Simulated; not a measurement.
# Where Mg_i (7-fold void) puts its levels in the gap of Li6MgBr8 (Fm-3m)

Aim: at which Fermi levels does Mg_i (7-fold void) in Li6MgBr8 (Fm-3m) change its charge? The model is a cell of 60 host atoms with 1 Mg put in.

Method: place-levels on PBEsol runs: charge-transition levels and formation energies with image-charge correction and potential alignment at the atomic sites.

**1. Set-up**

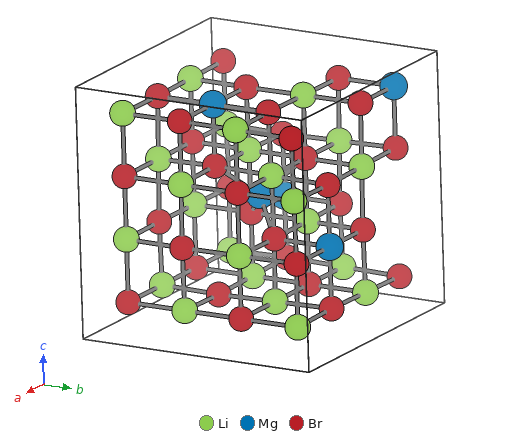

The cell as given, slightly off an axis (lithium green, magnesium blue, bromine red).

The cell holds 61 atoms: 24 Li, 5 Mg and 32 Br. Its edges and angles: a = 10.847 Å, b = 10.847 Å, c = 10.847 Å, α = 90.0°, β = 90.0°, γ = 90.0°. It derives from Li6MgBr8 (space group Fm-3m). Nearest the centre at fractional (0.378, 0.622, 0.622): Mg61 at 0.00 Å, Br60 at 2.36 Å, Br52 at 2.36 Å, Br46 at 2.36 Å, Li2 at 2.37 Å, Li18 at 2.37 Å, Li12 at 2.37 Å, Br30 at 2.40 Å.

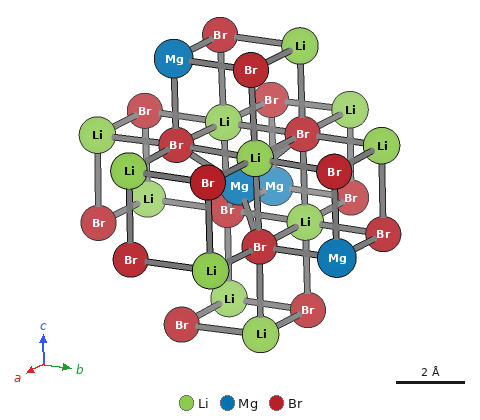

The atoms within 5 Å of the centre.

The host's dielectric constants go in as inputs: 3.52 for the electrons alone, 11.03 with the ions, from a response run on this crystal (DFPT, PBEsol) at that run's own cell.

The cell's shortest repeat is 10.8 Å.

**2. Charge states**

A transition level is the Fermi level at which two charge states cost the same, so each charge needs its own total energy, at its own relaxed structure.

Each atom starts 0.05 Å or so off its site in a random direction: a symmetric start keeps its symmetry, and would miss off-centre moves and Jahn–Teller distortions. Forces are taken at one point at (¼, ¼, ¼). The cell holds 1 electron more than the neutral one, with a uniform background that keeps it neutral on the whole. The electron count is odd, so at least one spin is unpaired; this run locks the moment at 1 μB.

The sampling was tested on the host first: at the k-points planned (1x1x1 shifted 0.25 0.25 0.25) its energy lies 0.000 eV an atom from the dense-mesh value, under the bound of 0.02 eV set for this test; that bounds the host's error, not the defect's.

One state's input; the others differ in charge, spin, start and seed, and in occupations where the table says so.

qm1_M1.relax/input.yaml reads:

```yaml
crystal:
  lattice:
    - [10.84714592, 0.0, 0.0]
    - [0.0, 10.84714592, 0.0]
    - [0.0, 0.0, 10.84714592]
  atoms:
    - { symbol: Li, position: [0.25, 0.0, 0.25] }
    - { symbol: Li, position: [0.25, 0.5, 0.75] }
    - { symbol: Li, position: [0.75, 0.0, 0.75] }
    - { symbol: Li, position: [0.75, 0.5, 0.25] }
    - { symbol: Li, position: [0.0, 0.25, 0.25] }
    - { symbol: Li, position: [0.0, 0.75, 0.75] }
    - { symbol: Li, position: [0.5, 0.25, 0.75] }
    - { symbol: Li, position: [0.5, 0.75, 0.25] }
    - { symbol: Li, position: [0.0, 0.25, 0.75] }
    - { symbol: Li, position: [0.0, 0.75, 0.25] }
    - { symbol: Li, position: [0.5, 0.25, 0.25] }
    - { symbol: Li, position: [0.5, 0.75, 0.75] }
    - { symbol: Li, position: [0.25, 0.0, 0.75] }
    - { symbol: Li, position: [0.25, 0.5, 0.25] }
    - { symbol: Li, position: [0.75, 0.0, 0.25] }
    - { symbol: Li, position: [0.75, 0.5, 0.75] }
    - { symbol: Li, position: [0.25, 0.25, 0.0] }
    - { symbol: Li, position: [0.25, 0.75, 0.5] }
    - { symbol: Li, position: [0.75, 0.25, 0.5] }
    - { symbol: Li, position: [0.75, 0.75, 0.0] }
    - { symbol: Li, position: [0.25, 0.25, 0.5] }
    - { symbol: Li, position: [0.25, 0.75, 0.0] }
    - { symbol: Li, position: [0.75, 0.25, 0.0] }
    - { symbol: Li, position: [0.75, 0.75, 0.5] }
    - { symbol: Mg, position: [0.0, 0.0, 0.0] }
    - { symbol: Mg, position: [0.0, 0.5, 0.5] }
    - { symbol: Mg, position: [0.5, 0.0, 0.5] }
    - { symbol: Mg, position: [0.5, 0.5, 0.0] }
    - { symbol: Br, position: [0.25, 0.25, 0.25] }
    - { symbol: Br, position: [0.25, 0.75, 0.75] }
    - { symbol: Br, position: [0.75, 0.25, 0.75] }
    - { symbol: Br, position: [0.75, 0.75, 0.25] }
    - { symbol: Br, position: [0.25, 0.25, 0.75] }
    - { symbol: Br, position: [0.25, 0.75, 0.25] }
    - { symbol: Br, position: [0.75, 0.25, 0.25] }
    - { symbol: Br, position: [0.75, 0.75, 0.75] }
    - { symbol: Br, position: [0.0, 0.24494824, 0.0] }
    - { symbol: Br, position: [0.0, 0.74494824, 0.5] }
    - { symbol: Br, position: [0.5, 0.24494824, 0.5] }
    - { symbol: Br, position: [0.5, 0.74494824, 0.0] }
    - { symbol: Br, position: [0.25505176, 0.0, 0.5] }
    - { symbol: Br, position: [0.25505176, 0.5, 0.0] }
    - { symbol: Br, position: [0.75505176, 0.0, 0.0] }
    - { symbol: Br, position: [0.75505176, 0.5, 0.5] }
    - { symbol: Br, position: [0.24494824, 0.0, 0.0] }
    - { symbol: Br, position: [0.24494824, 0.5, 0.5] }
    - { symbol: Br, position: [0.74494824, 0.0, 0.5] }
    - { symbol: Br, position: [0.74494824, 0.5, 0.0] }
    - { symbol: Br, position: [0.0, 0.0, 0.75505176] }
    - { symbol: Br, position: [0.0, 0.5, 0.25505176] }
    - { symbol: Br, position: [0.5, 0.0, 0.25505176] }
    - { symbol: Br, position: [0.5, 0.5, 0.75505176] }
    - { symbol: Br, position: [0.0, 0.0, 0.24494824] }
    - { symbol: Br, position: [0.0, 0.5, 0.74494824] }
    - { symbol: Br, position: [0.5, 0.0, 0.74494824] }
    - { symbol: Br, position: [0.5, 0.5, 0.24494824] }
    - { symbol: Br, position: [0.0, 0.25505176, 0.5] }
    - { symbol: Br, position: [0.0, 0.75505176, 0.0] }
    - { symbol: Br, position: [0.5, 0.25505176, 0.0] }
    - { symbol: Br, position: [0.5, 0.75505176, 0.5] }
  supercell: [1, 1, 1]
  defects:
    - { interstitial: { symbol: Mg, position: [0.377889, 0.622111, 0.622111] } }
total_charge: -1
basis:
  ecutwfc: 420
  xc_grid: 2
hamiltonian:
  xc: pbesol
kpoints:
  mp_grid: { grid: [1, 1, 1], shift: [0.25, 0.25, 0.25] }
magnetization:
  spin_polarized: true
  initial_magnetization: 1
  spin_locking: { lock_magnetization: hard }
scf:
  occupations: { method: fixed }
  max_iter: 100
output:
  forces: true
  charged_corrections: { epsilon: 3.52, static_epsilon: 11.03 }
relax:
  f_tol: 0.02
  max_steps: 80
  random_displacement: { amplitude: 0.05, seed: 5909 }
checkpoint:
  write: "../qm1_M1.relax.run"
  compress: false
  write_wavefunctions: true
  write_every: 100000
```

Run with:

```sh
$ dft run input.yaml --threads 4 --pin off --max-ram 7536MiB --backend cpu --events-out ev --progress --plain --runs-dir out
```

Defect states can disperse in a cell of this size, so the energy is taken again at a 2×2×2 shifted mesh, on the relaxed structure.

The run of this state that the levels use, under PBEsol:

qm1_M1.point/input.yaml reads:

```yaml
crystal:
  checkpoint: "../qm1_M1.relax.run"
  host: checkpoint
total_charge: -1
basis:
  ecutwfc: 420
  xc_grid: 2
hamiltonian:
  xc: pbesol
kpoints:
  mp_grid: { grid: [2, 2, 2], shift: [0.5, 0.5, 0.5] }
magnetization:
  spin_polarized: true
  initial_magnetization: 1
  spin_locking: { lock_magnetization: hard }
scf:
  occupations: { method: fermi_dirac, width: 0.01 }
  max_iter: 100
output:
  forces: true
  eigenvalues: true
  charged_corrections:
    epsilon: 3.52
    static_epsilon: 11.03
    defect_position: [0.377889, 0.622111, 0.622111]
  eigenstates: { localisation: true }
  populations: true
  efg: {}
  band_densities: [{ bands: [v1, v1] }, { bands: [c1, c1] }]
  write_density: true
  write_potential: true
  volumetric_format: npy
checkpoint:
  read: "../qm1_M1.relax.run"
  write: "../qm1_M1.point.run"
  compress: false
  write_wavefunctions: false
  write_every: 100000
```

Run with:

```sh
$ dft run input.yaml --threads 4 --pin off --max-ram 7536MiB --backend cpu --events-out ev --progress --plain --runs-dir out
```

Relaxations under PBEsol at one point at (¼, ¼, ¼); times on 4 threads of Arm Neoverse V1, shared host:

```tsv
charge	moment (μB)	occupations	outcome	steps	largest displacement against the far atoms (Å)	time
−1	1	fixed	converged	16	1.60	7.6 min
0	0	fixed	converged	15	2.27	2.7 min
+1	1	fixed	converged	32	3.84	12 min
+2	0	fixed	converged	20	2.28	3.4 min
```

Single points under PBEsol at a 2×2×2 shifted mesh; times on 4 threads of Arm Neoverse V1, shared host:

```tsv
charge	moment (μB)	occupations	outcome	time
−1	1	fermi-dirac	converged	3.9 min
0	0	fermi-dirac	converged	99 s
+1	1	fermi-dirac	converged	4.1 min
+2	0	fermi-dirac	converged	99 s
```

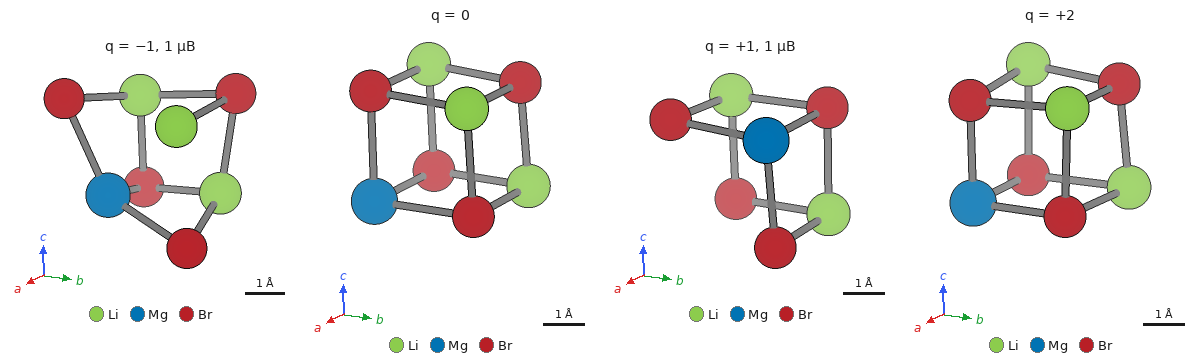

The structures near the centre after relaxation with PBEsol, by charge.

Distances (Å) from Mg61 to the nearest atoms after relaxation with PBEsol:

```tsv
charge	moment (μB)	1.	2.	3.	4.	5.	6.
−1	1	Br 2.81	Br 2.82	Br 2.94	Br 3.02	Li 3.03	Li 3.03
0	0	Br 2.86	Br 2.86	Br 2.86	Br 2.86	Br 2.86	Br 2.86
+1	1	Br 2.78	Br 2.78	Br 2.84	Br 2.84	Br 2.93	Br 2.93
+2	0	Br 2.65	Br 2.65	Br 2.65	Br 2.65	Br 2.65	Br 2.65
```

**3. Levels against the band edges, PBEsol**

A charged cell interacts with its images and the background, and its potential has another zero than the host's. place-levels removes the first by a point-charge model, screened by the static dielectric constant since the ions have relaxed around the charge, and the second by comparing potentials at atoms far from the defect.

The host is a run of the defect-free crystal in the same cutoffs, grids and k-points, so that basis and sampling errors cancel in part in the differences. Its band edges come from a run of the primitive cell that searches the zone for them. Chemical potentials are energies per atom of Mg (hcp), run with the same functional and cutoff.

levels.point.yaml reads:

```yaml
host:
  run: host.point.run
  levels_from: { run: edges.point.run }
states: [qm1_M1.point.run, q0.point.run, qp1_M1.point.run, qp2.point.run]
geometry_from:
  qm1_M1.point.run: qm1_M1.relax.run
  q0.point.run: q0.relax.run
  qp1_M1.point.run: qp1_M1.relax.run
  qp2.point.run: qp2.relax.run
  host.point.run: host.relax.run
chemical_potentials:
  Mg:
    energy: -1912.053531
    dataset: "<sha256 of the dataset>"
epsilon: 3.52
static_epsilon: 11.03
vertical:
  - { from: qm1_M1.point.run, to: qm1_M1.point_neutral.run }
  - { from: qp1_M1.point.run, to: qp1_M1.point_neutral.run }
  - { from: qp2.point.run, to: qp2.point_neutral.run }
```

Run with:

```sh
$ dft place-levels levels.point.yaml -- --threads 4 --pin off --max-ram 7536MiB
```

Elapsed: 0.51 s, on 4 threads of Arm Neoverse V1, shared host.

The runs that follow: effect of the sampling.

What does the calculation give for the gap of the host and level (plus 2/plus 1)?

Of the charges placed (−1, 0, +1 and +2), the lowest changes at 3.81 eV (+2/+1) and 4.00 eV (+1/0) above the valence top, in a gap of 4.68 eV. Charges above +2 were not placed, so these runs say nothing of levels that involve them. States placed: +2 at 0 μB; +1 at 1 μB; 0 at 0 μB; −1 at 1 μB. Other spin states or structures, where not listed, weren't placed.

| Property | Result |
| --- | --- |
| gap of the host | 4.68 eV (PBEsol) |
| level (plus 2/plus 1) | 3.81 eV above the valence top |
| level (0/minus 1) | 5.19 eV above the valence top, past the conduction bottom (5.51 eV above the valence top without the band-filling term) |
| lowest of the charges placed, just above the valence top (0.02 eV) | +2 |
| lowest of the charges placed, just below the conduction bottom (0.02 eV) | 0 |

The program finds carriers beyond a band edge of the host and adds a band-filling term at charge −1 (-0.32 eV); steps to such a charge show no bound level, and a defect level inside a band would be read the same way. At charge −1, 0, +1 and +2 the atom put in ends up to 2.3 Å from its starting place, so the name tells the start alone and the levels can join different sites. Going from one point at (¼, ¼, ¼) to a 2×2×2 shifted mesh moves the levels that carry no band-filling term by up to 0.00 eV and formation energies against the elements by up to 0.01 eV; band-filling terms, which differ between samplings, are in these energies. The program doubts the alignment of potentials for at least one state, a sign that the cell is small. Keep in mind: PBEsol makes the gap too small and tends to spread out bound carriers.

[Logs are printed without paths, hosts, clocks, repeated set-up lines and the standing remarks that a program may print on its own settings, such as how far it seeks lower states.]

[Hosts, paths, dates, database ids (printed as entryN), source tags and the programs' standing remarks are cut or masked in the printed files.]

[Where a table of states has a column of steps, it counts the stored structures, which are thinned; the runs took as many ionic steps or more.]

[A defect's name tells the site on which it was built; relaxed atoms can leave that site.]

[For some hosts the program warned that the k-mesh of the response run may be too coarse for force constants and the static dielectric constant; such warnings are not shown here.]
